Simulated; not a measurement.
# V_F(2) in K₃LuF₆: formation energy and charge states

An F vacancy (V_F(2)) in K₃LuF₆ (P2₁/c), in a supercell of 60 atoms. The total energies were computed with r²SCAN, at geometries from PBEsol. The number in brackets tells inequivalent sites apart, in the order of the run's input. Formation energies are given with chemical potentials of the pure elements. For F this is the F-rich limit, where the defect costs the most; other conditions shift all charge states alike. The solid line is the lowest formation energy, dotted lines continue each charge state, and the slope is the charge.

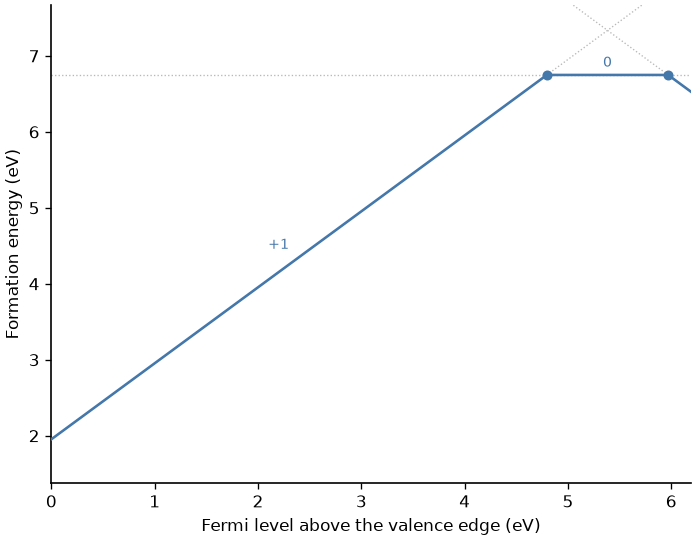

From the valence edge to the conduction edge the lowest charge state goes +1 → 0 → −1. The transition levels are ε(+1/0) = 4.80 eV and ε(0/−1) = 5.97 eV above the valence edge.

| charge state | formation energy at the valence edge (eV) | at the conduction edge (eV) |
| --- | --- | --- |
| +1 | 1.95 | 8.14 |
| 0 | 6.75 | 6.75 |
| −1 | 12.72 | 6.53 |

Charge states from +1 to −1 were run. Charged states carry corrections for the periodic images and the potential's zero, of up to 0.29 eV. The gap is 6.19 eV in r²SCAN, as a rule still less than the measured one. Whether K₃LuF₆ takes this structure at room conditions isn't tested here.

Measured cost of this study's runs, whether or not they are used above, all on 4 threads of Arm Neoverse V1, shared host:

| run | level | formula | atoms | charge | k-mesh | cutoff | wall time |
| --- | --- | --- | --- | --- | --- | --- | --- |
| SCF | r2SCAN | K18Lu6F35 | 59 | -1 | 1×1×1 | 500 eV | 67 s |
| SCF and fields at the nuclei | r2SCAN, spin-polarised | K18Lu6F35 | 59 | 0 | 1×1×1 | 500 eV | 3.5 min |
| SCF | r2SCAN | K18Lu6F35 | 59 | +1 | 1×1×1 | 500 eV | 65 s |
| SCF | r2SCAN | K3LuF6 | 60 | 0 | 1×1×1 | 500 eV | 40 s |
| SCF and bands | r2SCAN | K3LuF6 | 20 | 0 | 6×5×3 | 500 eV | 4.9 min |
| place-levels (post-processing) | r2SCAN | K18Lu6F35 | 59 | 0 | – | – | 0.25 s |

Each time is that of one step. Some steps read the files of earlier runs, which need not all be listed here.
